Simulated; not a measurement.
# Al on the Zn site in ZnS: how the atoms around it move

Al on the Zn site in ZnS, a crystal with space group F4̄3m: charge state −1, in a supercell of 54 atoms whose total spin moment was set to 2 μB. The atoms were relaxed with r²SCAN.

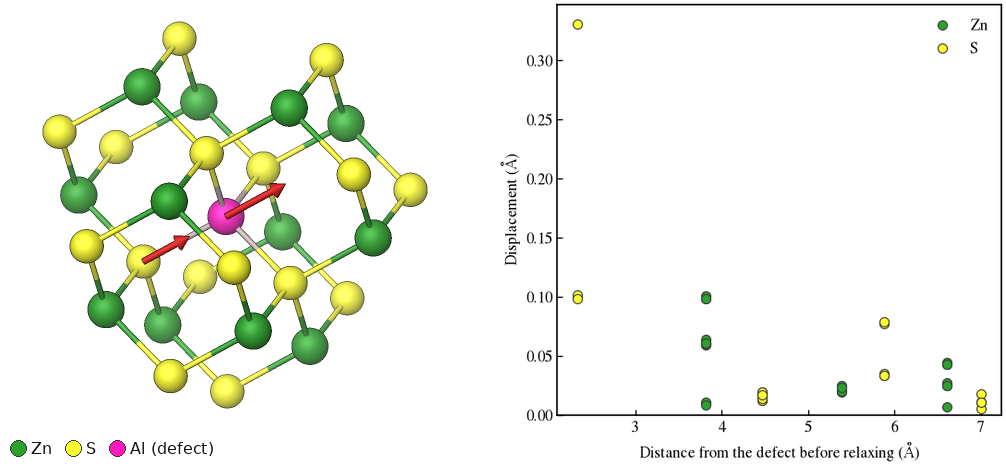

Left: the surroundings of the defect before relaxing, with arrows 4 times as long as the displacements. Right: how far each other atom moves.

The nearest neighbours of the Al atom are four S. Their distance from it grows from 2.33 to 2.35 Å on average. They don't all do so alike: afterwards they lie between 2.33 and 2.43 Å away. Al itself leaves the site's centre by 0.43 Å. The largest displacement of another atom is 0.33 Å; beyond 5.7 Å, half the shortest distance between a defect and its periodic image, no atom moves by more than 0.08 Å.

The run (relaxation of atoms, r2SCAN, spin-polarised, AlZn26S27, 54 atoms, charge -1, k-mesh 1×1×1, cutoff 500 eV) took 3.7 min on 8 threads of Arm Neoverse V2, shared host.
